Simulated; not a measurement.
**Geometry relaxation of In₁₆P₁₅ (part 1 of 2)**

- system: In₁₆P₁₅ (defect cell, 31 atoms in the cell)
- method: DFT PBE, scalar-relativistic, plane waves, PAW, spin-polarised

The structure derives from a Materials Project entry. It belongs to a series of runs on one base structure; here: P vacancy (site d), charge +0, atoms relaxed at the host's cell, started again with a moment of 3 μB.

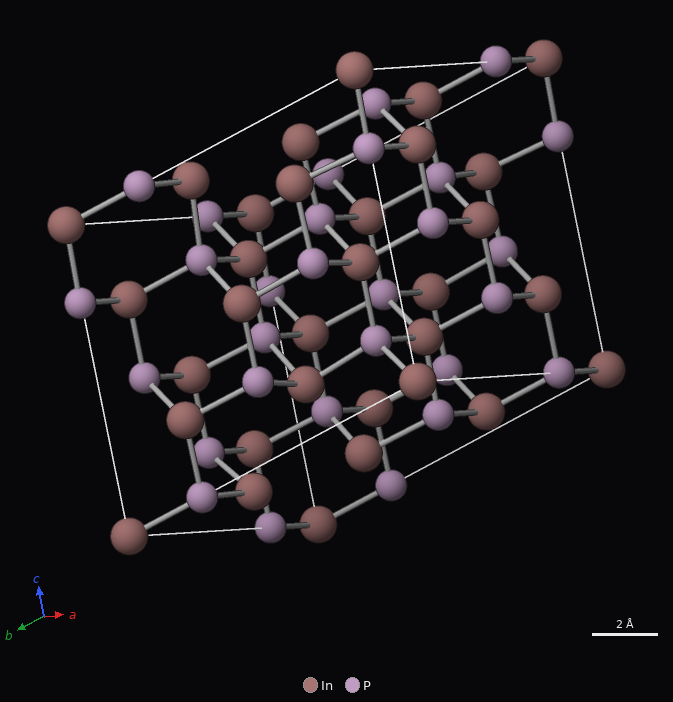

Figure 1. The structure as given in the input (ball-and-stick view of the cell of the calculation, seen at an oblique angle). An atom can appear more than once, as a periodic image.

Key numbers

| quantity | value |
| --- | --- |
| outcome | converged |
| electrons treated | 283 |
| free energy | −100905.8139 eV |
| Fermi energy | 6.853 eV |
| gap on the k-point mesh | none (metallic) |
| net moment of the cell | 0.50 μB |
| integrated absolute moment | 0.52 μB |
| final volume | 846.74 Å³ |
| largest force (length of the vector) at the end | 0.006 eV/Å |
| hardware | 4 threads of Arm Neoverse N1, 24 GiB of memory available, shared host |
| wall time | 2.3 min (CPU time 8.9 min) |
| peak memory | 2.9 GiB |

Input
```yaml
crystal:
  lattice:
    - [-5.9597880289, 5.9597880289, 5.9597880289]
    - [5.9597880289, -5.9597880289, 5.9597880289]
    - [5.9597880289, 5.9597880289, -5.9597880289]
  atoms:
    - { symbol: In, position: [0.4801200685, 0.5, 0.0], spin: 0.75 }
    - { symbol: In, position: [0.4983673366, 0.7483673366, 0.7476956244] }
    - { symbol: In, position: [0.5023043756, 0.0006717122, 0.5006717122] }
    - { symbol: In, position: [0.7493282878, 0.2516326634, 0.0] }
    - { symbol: In, position: [0.4983673366, 0.2476956244, 0.2483673366] }
    - { symbol: In, position: [0.7493282878, 0.5, 0.7516326634] }
    - { symbol: In, position: [0.7506717122, 0.7523043756, 0.5006717122] }
    - { symbol: In, position: [0.0016326634, -0.0006717122, 0.0] }
    - { symbol: In, position: [0.7506717122, 0.0006717122, 0.2523043756] }
    - { symbol: In, position: [0.0198799315, 0.2698799315, 0.7698799315], spin: 0.75 }
    - { symbol: In, position: [0.0016326634, 0.5, 0.4993282878] }
    - { symbol: In, position: [0.25, 0.7301200685, 0.0], spin: 0.75 }
    - { symbol: In, position: [-0.0023043756, 0.7483673366, 0.2483673366] }
    - { symbol: In, position: [0.25, -0.0006717122, 0.7516326634] }
    - { symbol: In, position: [0.25, 0.2516326634, 0.4993282878] }
    - { symbol: In, position: [0.25, 0.5, 0.2301200685], spin: 0.75 }
    - { symbol: P, position: [0.25, 0.7475202495, 0.7528484388] }
    - { symbol: P, position: [0.25, 0.0, 0.5] }
    - { symbol: P, position: [0.4975202495, 0.2528484388, 0.0] }
    - { symbol: P, position: [0.25, 0.2528484388, 0.2475202495] }
    - { symbol: P, position: [0.4975202495, 0.5, 0.7528484388] }
    - { symbol: P, position: [0.4971515612, 0.7471515612, 0.4946718107] }
    - { symbol: P, position: [0.75, 0.0, 0.0] }
    - { symbol: P, position: [0.4971515612, -0.0053281893, 0.2471515612] }
    - { symbol: P, position: [0.7553281893, 0.2524797505, 0.7524797505] }
    - { symbol: P, position: [0.75, 0.5, 0.5] }
    - { symbol: P, position: [0.0028484388, 0.7475202495, 0.0] }
    - { symbol: P, position: [0.7446718107, 0.7471515612, 0.2471515612] }
    - { symbol: P, position: [0.0024797505, 0.0053281893, 0.7524797505] }
    - { symbol: P, position: [0.0024797505, 0.2524797505, 0.5053281893] }
    - { symbol: P, position: [0.0028484388, 0.5, 0.2475202495] }
  host:
    lattice:
      - [0.0, 2.9798940145, 2.9798940145]
      - [2.9798940145, 0.0, 2.9798940145]
      - [2.9798940145, 2.9798940145, 0.0]
    atoms:
      - { symbol: In, position: [0.0, 0.0, 0.0] }
      - { symbol: P, position: [0.25, 0.25, 0.25] }
basis:
  ecutwfc: 420
  xc_grid: 2
kpoints:
  mp_grid: { grid: [2, 2, 2], shift: [0.5, 0.5, 0.5] }
hamiltonian:
  xc: pbe
scf:
  occupations: { method: gaussian, width: 0.02 }
output:
  forces: true
  stress: false
  eigenvalues: true
  populations: true
  charged_corrections:
    defect_position: [0.25, 0.5, 0.0]
    epsilon: [[15.0794, 0.0, 0.0], [0.0, 15.0794, 0.0], [0.0, 0.0, 15.0794]]
  write_density: true
  write_potential: true
  elf: true
  volumetric_format: npy
magnetization:
  spin_polarized: true
relax:
  adjacent_minimum: "off"
  f_tol: 0.025
  max_steps: 45
```

Run as:
```bash
dft run input.yaml --threads 4 --pin off --max-ram 10240MiB --backend cpu --events-out ev --progress --plain --runs-dir out
```

Output
```
Engine: dft, aarch64-unknown-linux-gnu
Pseudopotentials: kind: paw
Pseudopotential: In, paw, valence charge 13, recommended cutoff 420 eV (normal), In.paw
Pseudopotential: P, paw, valence charge 5, recommended cutoff 420 eV (normal), P.paw
Functional definition: PBE
  parameter kappa = 0.804
  parameter beta = 0.06672455060314922
  exchange = pbe_x(kappa = kappa, mu = beta*pi^2/3)
  correlation = pbe_c(beta = beta)
Crystal: 31 atoms, lattice volume = 846.745 Å³
Basis set: ecut = 420 eV, 16487 PW (Γ), exchange–correlation on 144×144×144 points (8 copies of the dense FFT grid, shifted against one another)
Bands: 174, of which v1, the nominal top of the filled ones, is band 142 counted from 1 (141 counted from 0)
Symmetry: 24 space group operations
Space group: I-43m (ITA 217), of the structure as read, at distance tolerance 9.5e-5 Å
Magnetic group: BNS 217.78 (UNI 1580), of the structure as read, at distance tolerance 9.5e-5 Å
k-points: 2 of 8 (time reversal used)
Non-local potential: In, projectors of the file, l = 0: 2, l = 1: 2, l = 2: 2, l = 3: 2
Non-local potential: P, projectors of the file, l = 0: 2, l = 1: 2, l = 2: 2
PAW form: soft (Blöchl's): semilocal exchange-correlation on the pseudo side does not see the compensation charge
PAW one-centre angular grid: In, 590 points (default); XC on 64 Gauss nodes
PAW one-centre angular grid: P, 110 points (default); XC on 64 Gauss nodes
Initial density: superposition of atomic densities (chi_scale 0.1, normalization cell)
Starting moments: Σ|m| = 3 μB on 4 of 31 sites
Initial wavefunctions: pseudopotential atomic-orbital guess
Functional: x = pbe(κ = 0.804, μ = 0.2195149727645171), c = pbe(β = 0.06672455060314922)
SCF iter   1: F=—  HF=-100911.598307 eV  |F-HF|=—  |Δ(HF+E_count)|=         —  Δρ=2.33e-2 (↑2.33e-2 ↓2.17e-2)  dr2=2.25e1  dr2_m=1.27e0  M=0.500 μB ∫|m|=0.525 μB  β_m=0.30  ethr=3.10e-3  ⟨swp⟩=7.0  Hψ=2824  notcnv=0
preconditioner: auto → Resta (q_TF=auto, 2.273 Å⁻¹)  ε∞=3.9  [insulator: Δε(μ)=0.091 eV  Ē_g=12.640 eV  σ=0.020 eV  W_gap=0.67  n_scr=176 (ndim 8)  ℏωp=21.5 eV  f_vac=0.000  D(μ)=19.28/eV (n_scr^D=134)  ε∞_Penn≈3.9]
spin=Collinear: Resta preconditioning applied to the charge; magnetization (m = ρ↑ − ρ↓) channel mixes plain (no charge-response kernel on spin).
SCF iter   2: F=—  HF=-100907.482114 eV  |F-HF|=—  |Δ(HF+E_count)|=    4.12e0  Δρ=1.55e-2 (↑1.55e-2 ↓1.52e-2)  dr2=8.23e0  dr2_m=6.36e-1  M=0.500 μB ∫|m|=0.516 μB  β_m=0.30  ethr=3.10e-3  ⟨swp⟩=3.0  Hψ=996  notcnv=0  defer=100
SCF iter   3: F=—  HF=-100905.727638 eV  |F-HF|=—  |Δ(HF+E_count)|=    1.75e0  Δρ=8.78e-3 (↑7.44e-3 ↓8.78e-3)  dr2=6.69e-1  dr2_m=3.17e-1  M=0.500 μB ∫|m|=0.514 μB  β_m=0.30  ethr=2.91e-3  ⟨swp⟩=3.0  Hψ=892  notcnv=0  defer=100
SCF iter   4: F=—  HF=-100905.755809 eV  |F-HF|=—  |Δ(HF+E_count)|=   2.82e-2  Δρ=4.91e-3 (↑4.91e-3 ↓4.36e-3)  dr2=4.66e-2  dr2_m=1.59e-1  M=0.500 μB ∫|m|=0.513 μB  β_m=0.30  ethr=2.36e-4  ⟨swp⟩=4.0  Hψ=1493  notcnv=0  defer=100
SCF iter   5: F=—  HF=-100905.779697 eV  |F-HF|=—  |Δ(HF+E_count)|=   2.39e-2  Δρ=3.44e-3 (↑3.44e-3 ↓3.13e-3)  dr2=1.97e-2  dr2_m=7.98e-2  M=0.500 μB ∫|m|=0.512 μB  β_m=0.30  ethr=1.65e-5  ⟨swp⟩=2.0  Hψ=710  notcnv=0  defer=100
SCF iter   6: F=—  HF=-100905.801569 eV  |F-HF|=—  |Δ(HF+E_count)|=   2.19e-2  Δρ=2.30e-3 (↑2.28e-3 ↓2.30e-3)  dr2=3.20e-3  dr2_m=4.00e-2  M=0.500 μB ∫|m|=0.513 μB  β_m=0.30  ethr=6.97e-6  ⟨swp⟩=2.5  Hψ=1184  notcnv=0  defer=100
SCF iter   7: F=—  HF=-100905.808940 eV  |F-HF|=—  |Δ(HF+E_count)|=   7.37e-3  Δρ=1.63e-3 (↑1.59e-3 ↓1.63e-3)  dr2=3.23e-4  dr2_m=2.01e-2  M=0.500 μB ∫|m|=0.514 μB  β_m=0.30  ethr=1.13e-6  ⟨swp⟩=2.5  Hψ=868  notcnv=0  defer=100
Mixer restart at iter 7: flushing history
spin-set hold released at iteration 7 (site moments contracting): the magnetisation degrees of freedom join the quasi-Newton model from the next iteration; the mixer history was flushed
SCF iter   8: F=—  HF=-100905.811252 eV  |F-HF|=—  |Δ(HF+E_count)|=   2.31e-3  Δρ=1.15e-3 (↑1.13e-3 ↓1.15e-3)  dr2=1.66e-4  dr2_m=1.01e-2  M=0.500 μB ∫|m|=0.515 μB  β_m=0.65  ethr=1.14e-7  ⟨swp⟩=2.0  Hψ=972  notcnv=0  defer=100
SCF iter   9: F=—  HF=-100905.813823 eV  |F-HF|=—  |Δ(HF+E_count)|=   2.57e-3  Δρ=2.44e-5 (↑2.14e-5 ↓2.44e-5)  dr2=1.17e-5  dr2_m=2.49e-6  M=0.499 μB ∫|m|=0.520 μB  β_m=0.69  ethr=5.87e-8  ⟨swp⟩=3.0  Hψ=1214  notcnv=0  defer=100
SCF iter  10: F=—  HF=-100905.813845 eV  |F-HF|=—  |Δ(HF+E_count)|=   2.21e-5  Δρ=1.22e-5 (↑1.22e-5 ↓1.19e-5)  dr2=3.66e-6  dr2_m=6.33e-7  M=0.499 μB ∫|m|=0.521 μB  β_m=0.85  ethr=4.12e-9  ⟨swp⟩=21.0  Hψ=6343  notcnv=0
SCF iter  11: F=-100905.813857 eV  HF=-100905.813856 eV  |F-HF|=6.10e-7  |Δ(HF+E_count)|=   1.06e-5  Δρ=3.52e-6 (↑3.18e-6 ↓3.52e-6)  dr2=6.45e-7  dr2_m=1.51e-8  M=0.499 μB ∫|m|=0.521 μB  ethr=1.29e-9  ⟨swp⟩=12.2  Hψ=5138  notcnv=0
SCF 1 converged in 11 iterations: F = -100905.813857 eV  dr2 = 6.45e-7
  greatest PAW one-centre occupation: 0.982 electrons in one spin orbital (limit 2), on the In atom at site 11 (counted from 0), in its partial waves of l = 2
relax step   1: F+E_penalty+E_count = -100905.81385653 eV  Δ(F+E_penalty+E_count) = +0.000e0 eV  max|allowed force component| = 3.949e-3 eV/Å  Δτ_max = 0.0000 Å  (11 SCF iters, dr2 threshold 1.56e-5 eV, accepted)
Initial density: handed on by an earlier stage of this run
Starting moments: Σ|m| = 3 μB on 4 of 31 sites; this step starts from the density that it was given
Initial wavefunctions: those handed on with the density
iter 1 solved again at ethr=2.28e-10 eV; its pass at ethr=3.10e-3 eV (dr2=6.45e-7 eV) is discarded
SCF iter   1: F=—  HF=-100905.813856 eV  |F-HF|=—  |Δ(HF+E_count)|=         —  Δρ=3.51e-6 (↑3.17e-6 ↓3.51e-6)  dr2=6.45e-7  dr2_m=1.51e-8  M=0.499 μB ∫|m|=0.521 μB  β_m=0.30  ethr=2.28e-10  ⟨swp⟩=1.0  Hψ=1640  notcnv=0
preconditioner: auto → Resta (q_TF=auto, 2.273 Å⁻¹)  ε∞=3.7  [insulator: Δε(μ)=0.053 eV  Ē_g=13.102 eV  σ=0.020 eV  W_gap=0.67  n_scr=176 (ndim 8)  ℏωp=21.5 eV  f_vac=0.015  D(μ)=19.38/eV (n_scr^D=134)  ε∞_Penn≈3.7]
spin=Collinear: Resta preconditioning applied to the charge; magnetization (m = ρ↑ − ρ↓) channel mixes plain (no charge-response kernel on spin).
SCF iter   2: F=—  HF=-100905.813856 eV  |F-HF|=—  |Δ(HF+E_count)|=   2.61e-7  Δρ=2.60e-6 (↑2.42e-6 ↓2.60e-6)  dr2=3.40e-7  dr2_m=9.39e-9  M=0.499 μB ∫|m|=0.521 μB  β_m=0.65  ethr=2.28e-10  ⟨swp⟩=2.0  Hψ=656  notcnv=0
iter 3 did not close the SCF: its close was put off for a magnetic moment that had not settled (scf_convergence_deferred on its scf_iter line)
SCF iter   3: F=-100905.813857 eV  HF=-100905.813857 eV  |F-HF|=8.78e-8  |Δ(HF+E_count)|=   5.88e-7  Δρ=8.99e-7 (↑8.99e-7 ↓8.96e-7)  dr2=4.75e-8  dr2_m=7.19e-10  M=0.499 μB ∫|m|=0.522 μB  β_m=0.82  ethr=3.53e-11  ⟨swp⟩=8.0  Hψ=4359  notcnv=0
SCF iter   4: F=-100905.813857 eV  HF=-100905.813857 eV  |F-HF|=3.78e-10  |Δ(HF+E_count)|=   1.07e-7  Δρ=1.33e-7 (↑1.33e-7 ↓1.06e-7)  dr2=7.56e-10  dr2_m=5.33e-11  M=0.499 μB ∫|m|=0.522 μB  ethr=1.68e-11  ⟨swp⟩=7.2  Hψ=4151  notcnv=0
SCF 2 converged in 4 iterations: F = -100905.813857 eV  dr2 = 7.56e-10
  greatest PAW one-centre occupation: 0.982 electrons in one spin orbital (limit 2), on the In atom at site 0 (counted from 0), in its partial waves of l = 2
relax step   2: F+E_penalty+E_count = -100905.81385687 eV  Δ(F+E_penalty+E_count) = -3.465e-7 eV  max|allowed force component| = 3.967e-3 eV/Å  Δτ_max = 0.0000 Å  (4 SCF iters, accepted)
```

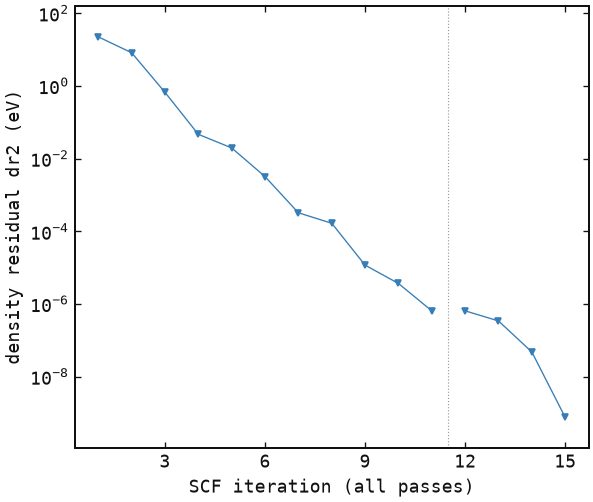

Figure 2. Convergence of the self-consistent field: density residual dr2 against the SCF iteration. The dotted lines part the SCF passes of the relaxation: geometry steps, rejected trials and re-solves on a re-selected basis. The passes take 11 and 4 iterations.

```
SCF converged after 4 iterations
Magnetization: 0.4993 μB (141.7497 up, 141.2503 down)
Absolute magnetization: 0.5206 μB (∫|ρ↑−ρ↓|, with the PAW one-centre terms)
Spin contamination: 0.0004 ħ² per cell (⟨S²⟩ above its minimum at these occupations)
Per-site moments (μB) at R_I (Å): [(0.018146266223488593, 1.0793549563164493), (0.0026214783549755273, 1.0639228579713542), (0.002621478354975536, 1.0639228579713547), (0.0026214783549755837, 1.0639228579713544), (0.002621478354975575, 1.0639228579713544), (0.0026214783549755824, 1.0639228579713547), (0.002621478354975468, 1.0639228579713542), (0.0026214783549755364, 1.0639228579713542), (0.002621478354975549, 1.0639228579713538), (0.018146266223488645, 1.079354956316449), (0.0026214783549755503, 1.0639228579713542), (0.018146266223488593, 1.0793549563164493), (0.0026214783549754687, 1.0639228579713544), (0.00262147835497554, 1.0639228579713547), (0.002621478354975559, 1.0639228579713549), (0.018146266223488697, 1.0793549563164495), (0.00704761790778813, 1.0639228579713542), (0.009485024442410813, 1.072432697666868), (0.0070476179077880435, 1.0639228579713547), (0.007047617907788152, 1.0639228579713544), (0.0070476179077881805, 1.0639228579713542), (0.007047617907788163, 1.0639228579713542), (0.009485024442410863, 1.0724326976668679), (0.007047617907788111, 1.0639228579713538), (0.007047617907788156, 1.0639228579713544), (0.009485024442410906, 1.0724326976668677), (0.007047617907788202, 1.0639228579713547), (0.007047617907788144, 1.0639228579713542), (0.0070476179077881345, 1.0639228579713542), (0.00704761790778808, 1.0639228579713549), (0.0070476179077882065, 1.0639228579713544)]
Free energy (F): -100905.813857 eV
Harris-Foulkes:  -100905.813857 eV  (|F-HF|=3.78e-10)
Internal energy: -100905.809981 eV  (E = F + TS)
E sigma→0 (E₀):  -100905.811919 eV
Entropy (-TS):   -0.003876 eV (-0.125 meV/atom)
Fermi energy:    6.853062 eV
--- Per-component energies (eV) ---
  E_band       = -1045.759168
  E_kinetic    = 4912.924618
  E_local      = -22883.255606  (includes V_loc(G=0)·N_el)
  E_nonlocal   = 6384.605897
  E_hartree    = 8998.868923
  E_xc         = -4350.441830
  E_vxc        = -2478.258216  (∫ρ·V_xc dr)
  E_paw        = -75026.982445  (= ΣΔE_a)
  E_vpaw       = -4979.512624  (= ΣTr[D̂ρ^β])
  E_aug_tail   = 0.000450  (compensation charges beyond the density's cutoff)
  E_ewald      = -18941.529988
  E_smearing   = -0.003876  (= −TS)
  E_closure    = -0.000000  (closes the sum)
  Σ components = -100905.813857   (vs F -100905.813857, Δ=0.00e0)
--- Forces (eV/Å), atoms counted from 1 ---
  atom   1  In    -0.00012288     0.00012288     0.00012288
  atom   2  In     0.00396733     0.00396733     0.00281137
  atom   3  In     0.00281137    -0.00396733    -0.00396733
  atom   4  In    -0.00396733     0.00396733    -0.00281137
  atom   5  In     0.00396733     0.00281137     0.00396733
  atom   6  In    -0.00396733    -0.00281137     0.00396733
  atom   7  In    -0.00396733     0.00281137    -0.00396733
  atom   8  In     0.00396733    -0.00396733    -0.00281137
  atom   9  In    -0.00396733    -0.00396733     0.00281137
  atom  10  In    -0.00012288    -0.00012288    -0.00012288
  atom  11  In     0.00396733    -0.00281137    -0.00396733
  atom  12  In     0.00012288    -0.00012288     0.00012288
  atom  13  In     0.00281137     0.00396733     0.00396733
  atom  14  In    -0.00281137    -0.00396733     0.00396733
  atom  15  In    -0.00281137     0.00396733    -0.00396733
  atom  16  In     0.00012288     0.00012288    -0.00012288
  atom  17  P     -0.00229835    -0.00350767     0.00350767
  atom  18  P     -0.00000000    -0.00000000     0.00000000
  atom  19  P     -0.00350767     0.00350767    -0.00229835
  atom  20  P     -0.00229835     0.00350767    -0.00350767
  atom  21  P     -0.00350767    -0.00229835     0.00350767
  atom  22  P      0.00350767     0.00350767     0.00229835
  atom  23  P      0.00000000    -0.00000000     0.00000000
  atom  24  P      0.00350767     0.00229835     0.00350767
  atom  25  P      0.00229835    -0.00350767    -0.00350767
  atom  26  P     -0.00000000     0.00000000    -0.00000000
  atom  27  P      0.00350767    -0.00350767    -0.00229835
  atom  28  P      0.00229835     0.00350767     0.00350767
  atom  29  P     -0.00350767     0.00229835    -0.00350767
  atom  30  P     -0.00350767    -0.00350767     0.00229835
  atom  31  P      0.00350767    -0.00229835    -0.00350767
  max |Σ_I F_I| component: 8.24e-18 eV/Å
--- Band table (eV) ---
  k-point 0 ↑: bands = ["-8.0895", "-8.0895", "-8.0731", "-8.0731", "-8.0731", "-8.0720", "-8.0720", "-8.0720", "-8.0431", "-8.0431", "-8.0431", "-8.0032", "-8.0032", "-8.0032", "-8.0016", "-7.9594", "-7.9486", "-7.9486", "-7.9453", "-7.9453", "-7.9453", "-7.9363", "-7.9363", "-7.9363", "-7.9169", "-7.9169", "-7.9169", "-7.9106", "-7.9106", "-7.9106", "-7.9094", "-7.9094", "-7.9094", "-7.9087", "-7.9087", "-7.8926", "-7.8926", "-7.8926", "-7.8843", "-7.8843",
      "-7.8843", "-7.8840", "-7.8840", "-7.8796", "-7.8790", "-7.8783", "-7.8783", "-7.8783", "-7.8723", "-7.8723", "-7.8723", "-7.8723", "-7.8723", "-7.8626", "-7.8626", "-7.8626", "-7.8265", "-7.8265", "-7.8265", "-7.8248", "-7.8213", "-7.8213", "-7.8180", "-7.8180", "-7.8180", "-7.8107", "-7.8107", "-7.8107", "-7.8030", "-7.8030", "-7.8030", "-7.7975", "-7.7975", "-7.7975", "-7.7936", "-7.7936", "-7.7912", "-7.7912", "-7.7912", "-7.7876",
      "-4.3715", "-4.3715", "-4.3715", "-4.1865", "-3.2455", "-3.2455", "-3.2455", "-3.2174", "-3.2174", "-3.2117", "-3.2117", "-3.2117", "-3.1862", "-3.1862", "-3.1862", "0.4448", "1.0482", "1.0482", "1.0482", "1.0525", "1.0525", "1.0713", "1.0713", "1.0713", "1.3411", "1.3411", "1.3411", "2.2318", "2.8978", "2.8978", "2.8978", "3.5515", "3.6210", "3.6210", "3.6210", "3.6258", "3.6258", "3.6849", "3.6849", "3.6849",
      "3.9266", "3.9266", "3.9266", "4.5087", "4.5087", "4.5087", "4.5908", "4.5967", "4.5967", "4.5967", "4.5991", "4.5991", "5.1346", "5.1346", "5.1346", "5.2003", "5.6550", "5.6550", "5.6550", "5.6573", "5.6573", "7.2269", "7.2269", "7.2269", "7.9804", "7.9804", "7.9804", "8.2556", "8.6072", "8.6072", "8.6992", "8.6992", "8.6992", "8.7374", "8.7374", "8.7374", "9.0618", "9.0618", "9.0618", "9.7750",
      "10.3036", "10.3036", "10.3036", "10.4419", "10.4419", "10.4914", "10.4914", "10.4914", "10.7985", "10.7985", "10.7985", "10.9313", "10.9313", "10.9516"]
```
